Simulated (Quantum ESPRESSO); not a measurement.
## Collinear magnetic orders of CrTe with Quantum ESPRESSO

Aim: find out which collinear order of CrTe costs least.

Program: Quantum ESPRESSO 7.5. Level of theory: PBE with U = 3.5 eV on Cr d (ortho-atomic projectors); plane waves with GBRV 1.5 PBE potentials, no spin-orbit coupling. Results are calculated unless marked as measured.

## Step 1: The starting structure

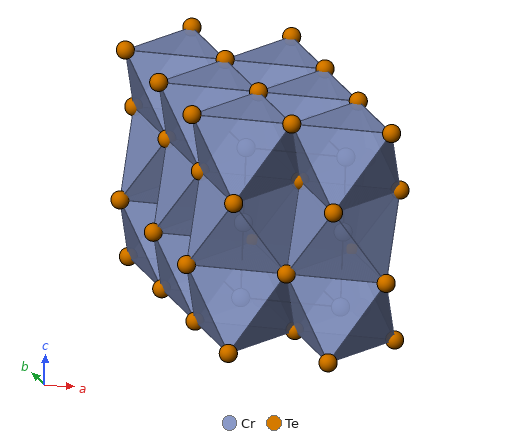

Start, viewed slightly off an axis; chromium light blue, tellurium orange. 1×2×1 cells are drawn. Some periodic images of atoms are drawn too.

The cell comes from the Crystallography Open Database.

## Step 2: Run 1, typed as ferro ++

The signs are those of the starting moments on the seeded atoms, the atoms that are given a moment.

File pw.in:

```
&CONTROL
  calculation = 'scf'
  prefix = 'pwscf'
  outdir = './tmp'
  pseudo_dir = './pseudo'
  disk_io = 'nowf'
/
&SYSTEM
  ibrav = 0
  celldm(1) = 8
  nat = 4
  ntyp = 2
  ecutwfc = 40
  ecutrho = 280
  nbnd = 31
  occupations = 'smearing'
  smearing = 'fd'
  degauss = 0.00367493
  nspin = 2
  starting_magnetization(1) = 0.2143
  starting_magnetization(2) = 0
/
&ELECTRONS
  conv_thr = 8d-09
  electron_maxstep = 150
  mixing_beta = 0.3
/
ATOMIC_SPECIES
Cr     51.9961 cr_pbe_v1.5.uspp.F.UPF
Te    127.6000 te_pbe_v1.uspp.F.UPF
CELL_PARAMETERS alat
   0.9403749627669    0.0000000000000    0.0000000000000
  -0.4701874813834    0.8143886068470    0.0000000000000
   0.0000000000000    0.0000000000000    1.4671361200063
ATOMIC_POSITIONS crystal
Cr      0.0000000000    0.0000000000    0.0000000000
Cr      0.0000000000    0.0000000000    0.5000000000
Te      0.3333333333    0.6666666667    0.2500000000
Te      0.6666666667    0.3333333333    0.7500000000
K_POINTS automatic
8 8 4 0 0 0
HUBBARD {ortho-atomic}
U Cr-3d 3.5000
```

The run is started by

```
> OMP_NUM_THREADS=1 mpirun -n 4 pw.x -nk 4 -in pw.in > pw.out
```

The program printed:

```text
Program PWSCF v.7.5 starts

     Message from routine setup:
     using ibrav=0 with symmetry is DISCOURAGED, use correct ibrav instead

     K-points division:     npool     =       4
     Subspace diagonalization in iterative solution of the eigenvalue problem:

     G-vector sticks info
     --------------------
     sticks:   dense  smooth     PW     G-vecs:    dense   smooth      PW
     Sum        1099     637    187                45405    19643    3223

     Using Slab Decomposition

     bravais-lattice index     =            0
     lattice parameter (alat)  =       8.0000  a.u.
     unit-cell volume          =     575.2718 (a.u.)^3
     number of atoms/cell      =            4
     number of atomic types    =            2
     number of electrons       =        40.00
     number of Kohn-Sham states=           31
     kinetic-energy cutoff     =      40.0000  Ry
     charge density cutoff     =     280.0000  Ry
     scf convergence threshold =      8.0E-09
     mixing beta               =       0.3000
     number of iterations used =            8  plain     mixing
     Exchange-correlation= SLA  PW   PBE  PBE
                           (   1   4   3   4   0   0   0)
     Hubbard projectors: ortho-atomic
     Hubbard parameters of DFT+U (Dudarev formulation) in eV:
     U(Cr-3d) =  3.5000

     Internal variables: lda_plus_u =T, lda_plus_u_kind = 0

     Internal variables: orbital_resolved =F, hub_pot_fix =F, apply_U = F

     celldm(1)=   8.000000  celldm(2)=   0.000000  celldm(3)=   0.000000
     celldm(4)=   0.000000  celldm(5)=   0.000000  celldm(6)=   0.000000

     crystal axes: (cart. coord. in units of alat)
               a(1) = (   0.940375   0.000000   0.000000 )
               a(2) = (  -0.470187   0.814389   0.000000 )
               a(3) = (   0.000000   0.000000   1.467136 )

     reciprocal axes: (cart. coord. in units 2 pi/alat)
               b(1) = (  1.063406  0.613958 -0.000000 )
               b(2) = (  0.000000  1.227915  0.000000 )
               b(3) = (  0.000000 -0.000000  0.681600 )

     PseudoPot. # 1 for Cr read from file:
     cr_pbe_v1.5.uspp.F.UPF
     Pseudo is Ultrasoft + core correction, Zval = 14.0
     Generated by new atomic code, or converted to UPF format
     Using radial grid of  857 points,  6 beta functions with:
                l(1) =   0
                l(2) =   0
                l(3) =   1
                l(4) =   1
                l(5) =   2
                l(6) =   2
     Q(r) pseudized with  8 coefficients,  rinner =    0.950   0.950   0.950
                                                       0.950   0.950

     PseudoPot. # 2 for Te read from file:
     te_pbe_v1.uspp.F.UPF
     Pseudo is Ultrasoft + core correction, Zval =  6.0
     Generated by new atomic code, or converted to UPF format
     Using radial grid of  891 points,  5 beta functions with:
                l(1) =   0
                l(2) =   0
                l(3) =   1
                l(4) =   1
                l(5) =   2
     Q(r) pseudized with  6 coefficients,  rinner =    1.800   1.800   1.800
                                                       1.800   1.800

     atomic species   valence    mass     pseudopotential
     Cr               14.00    51.99610     Cr( 1.00)
     Te                6.00   127.60000     Te( 1.00)

     Starting magnetic structure
     atomic species   magnetization
     Cr              0.214
     Te              0.000

     24 Sym. Ops., with inversion, found (12 have fractional translation)

   Cartesian axes

     site n.     atom                  positions (alat units)
         1        Cr     tau(   1) = (   0.0000000   0.0000000   0.0000000  )
         2        Cr     tau(   2) = (   0.0000000   0.0000000   0.7335681  )
         3        Te     tau(   3) = (  -0.0000000   0.5429257   0.3667840  )
         4        Te     tau(   4) = (   0.4701875   0.2714629   1.1003521  )

     number of k points=    30  Fermi-Dirac smearing, width (Ry)=  0.0037
                       cart. coord. in units 2pi/alat
        k(    1) = (   0.0000000   0.0000000   0.0000000), wk =   0.0039062
        k(    2) = (   0.0000000   0.0000000   0.1704000), wk =   0.0078125
        k(    3) = (   0.0000000   0.0000000  -0.3408000), wk =   0.0039062
        k(    4) = (   0.0000000   0.1534894   0.0000000), wk =   0.0234375
        k(    5) = (   0.0000000   0.1534894   0.1704000), wk =   0.0468750
        [... 25 further k-points ...]

     Dense  grid:    45405 G-vectors     FFT dimensions: (  45,  45,  64)

     Smooth grid:    19643 G-vectors     FFT dimensions: (  32,  32,  48)

     Check: negative core charge=   -0.000002
     Generating pointlists ...
     new r_m :   0.2703 (alat units)  2.1622 (a.u.) for type    1
     new r_m :   0.2703 (alat units)  2.1622 (a.u.) for type    2

     Initial potential from superposition of free atoms

     starting charge      37.9995, renormalised to      40.0000

     negative rho (up, down):  1.819E-03 1.173E-03

     STARTING HUBBARD OCCUPATIONS:

     =================== HUBBARD OCCUPATIONS ===================
     ------------------------ ATOM    1 ------------------------
     Tr[ns(  1)] (up, down, total) =   3.40000  0.00000  3.40000
     Atomic magnetic moment for atom   1 =   3.40000
     [... lines left out ...]
     ------------------------ ATOM    2 ------------------------
     Tr[ns(  2)] (up, down, total) =   3.40000  0.00000  3.40000
     Atomic magnetic moment for atom   2 =   3.40000
     [... lines left out ...]
     Number of occupied Hubbard levels =    6.8000

     Atomic wfc used for Hubbard projectors are orthogonalized

     Starting wfcs are   28 randomized atomic wfcs +    3 random wfcs

     Self-consistent Calculation

     iteration #  1     ecut=    40.00 Ry     beta= 0.30
     Davidson diagonalization with overlap
     ethr =  1.00E-02,  avg # of iterations =  5.5

     =================== HUBBARD OCCUPATIONS ===================
     ------------------------ ATOM    1 ------------------------
     Tr[ns(  1)] (up, down, total) =   3.62279  0.29984  3.92263
     Atomic magnetic moment for atom   1 =   3.32294
     [... lines left out ...]
     ------------------------ ATOM    2 ------------------------
     Tr[ns(  2)] (up, down, total) =   3.62279  0.29984  3.92263
     Atomic magnetic moment for atom   2 =   3.32294
     [... lines left out ...]
     Number of occupied Hubbard levels =    7.8453

     negative rho (up, down):  1.334E-03 1.868E-03

     total energy              =    -403.24359241 Ry
     estimated scf accuracy    <       1.67091031 Ry

     total magnetization       =     6.99 Bohr mag/cell
     absolute magnetization    =     7.14 Bohr mag/cell

     iteration #  2     ecut=    40.00 Ry     beta= 0.30
     Davidson diagonalization with overlap
     ethr =  4.18E-03,  avg # of iterations =  2.5

     negative rho (up, down):  7.001E-04 2.216E-03

     total energy              =    -403.69484345 Ry
     estimated scf accuracy    <       0.32727335 Ry

     total magnetization       =     7.93 Bohr mag/cell
     absolute magnetization    =     8.56 Bohr mag/cell

     iteration #  3     ecut=    40.00 Ry     beta= 0.30
     Davidson diagonalization with overlap
     ethr =  8.18E-04,  avg # of iterations =  2.1

     negative rho (up, down):  0.000E+00 6.428E-03

     total energy              =    -403.75303413 Ry
     estimated scf accuracy    <       0.06126262 Ry

     total magnetization       =     7.96 Bohr mag/cell
     absolute magnetization    =     8.54 Bohr mag/cell

     [... further iterations left out ...]

     iteration # 10     ecut=    40.00 Ry     beta= 0.30
     Davidson diagonalization with overlap
     ethr =  1.27E-08,  avg # of iterations =  1.4

     negative rho (up, down):  0.000E+00 1.127E-02

     total energy              =    -403.77368551 Ry
     estimated scf accuracy    <       0.00000059 Ry

     total magnetization       =     8.00 Bohr mag/cell
     absolute magnetization    =     9.02 Bohr mag/cell

     iteration # 11     ecut=    40.00 Ry     beta= 0.30
     Davidson diagonalization with overlap
     ethr =  1.46E-09,  avg # of iterations =  2.3

     negative rho (up, down):  0.000E+00 1.127E-02

     total energy              =    -403.77368570 Ry
     estimated scf accuracy    <       0.00000003 Ry

     total magnetization       =     8.00 Bohr mag/cell
     absolute magnetization    =     9.02 Bohr mag/cell

     iteration # 12     ecut=    40.00 Ry     beta= 0.30
     Davidson diagonalization with overlap
     ethr =  8.68E-11,  avg # of iterations =  3.3

     negative rho (up, down):  0.000E+00 1.127E-02

     total energy              =    -403.77368571 Ry
     estimated scf accuracy    <       0.00000001 Ry

     total magnetization       =     8.00 Bohr mag/cell
     absolute magnetization    =     9.02 Bohr mag/cell

     iteration # 13     ecut=    40.00 Ry     beta= 0.30
     Davidson diagonalization with overlap
     ethr =  3.53E-11,  avg # of iterations =  2.2

     negative rho (up, down):  0.000E+00 1.127E-02

     Magnetic moment per site  (integrated on atomic sphere of radius R)
     atom   1 (R=0.270)  charge= 12.6423  magn=  3.8802
     atom   2 (R=0.270)  charge= 12.6423  magn=  3.8802
     atom   3 (R=0.270)  charge=  3.4558  magn= -0.1986
     atom   4 (R=0.270)  charge=  3.4558  magn= -0.1986

     End of self-consistent calculation

     =================== HUBBARD OCCUPATIONS ===================
     ------------------------ ATOM    1 ------------------------
     Tr[ns(  1)] (up, down, total) =   4.43429  0.23855  4.67285
     Atomic magnetic moment for atom   1 =   4.19574
     [... lines left out ...]
     ------------------------ ATOM    2 ------------------------
     Tr[ns(  2)] (up, down, total) =   4.43429  0.23855  4.67285
     Atomic magnetic moment for atom   2 =   4.19574
     [... lines left out ...]
     Number of occupied Hubbard levels =    9.3457

     [... lines left out ...]
     the Fermi energy is    11.0606 ev

!    total energy              =    -403.77368572 Ry
     estimated scf accuracy    <          6.6E-10 Ry
     smearing contrib. (-TS)   =      -0.00075322 Ry
     internal energy E=F+TS    =    -403.77293250 Ry

     The total energy is F=E-TS. E is the sum of the following terms:
     one-electron contribution =    -221.26915568 Ry
     hartree contribution      =     126.89578390 Ry
     xc contribution           =     -74.71958473 Ry
     ewald contribution        =    -234.85746225 Ry
     Hubbard energy            =       0.17748626 Ry

     total magnetization       =     8.00 Bohr mag/cell
     absolute magnetization    =     9.02 Bohr mag/cell

     convergence has been achieved in  13 iterations

=------------------------------------------------------------------------------=
   JOB DONE.
=------------------------------------------------------------------------------=
```

Wall time 21 s (4 MPI ranks of Intel Xeon Platinum 8488C (Sapphire Rapids), shared host); peak memory 0.56 GiB.

Spin moment in the atom's sphere by atom:

| atom | spin moment in the atom's sphere (μB) |
| --- | --- |
| Cr1 | 3.88 |
| Cr2 | 3.88 |
| Te3 | -0.20 |
| Te4 | -0.20 |

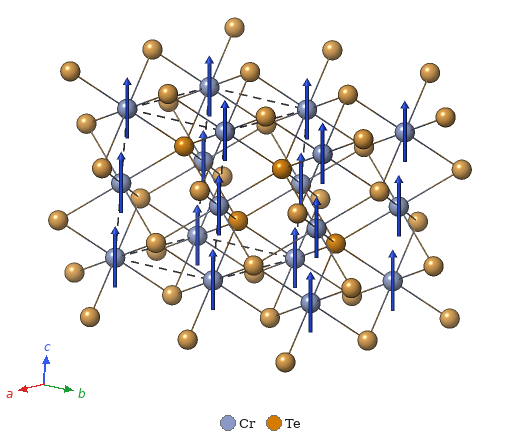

Spin moment in the atom's sphere as arrows, the longest 3.88 μB. Up and down stand for the sign. Arrows give size and sign along the axis of quantisation, drawn up and down the page. 1×2×1 cells are drawn. Some periodic images of atoms are drawn too.

Numbers from this step:

| Item | Value |
| --- | --- |
| smearing term TS | 0.01025 eV |
| magnetization | 8 μB |
| absolute magnetization | 9.021 μB |
| final state | ferromagnetic |

(Part 1 of 3 ends here.)

[Logs and program files are shortened in this print: banners, set-up blocks, solver, clock and traceback lines can be left out without a mark of their own.]

[Logs are printed without paths, hosts, clocks, repeated set-up lines and the standing remarks that a program may print on its own settings, such as how far it seeks lower states.]

[Hosts, paths, dates, database ids (printed as entryN), source tags and the programs' standing remarks are cut or masked in the printed files.]

[Where a cell is said to come from a database of computed structures, the database is the Materials Project.]
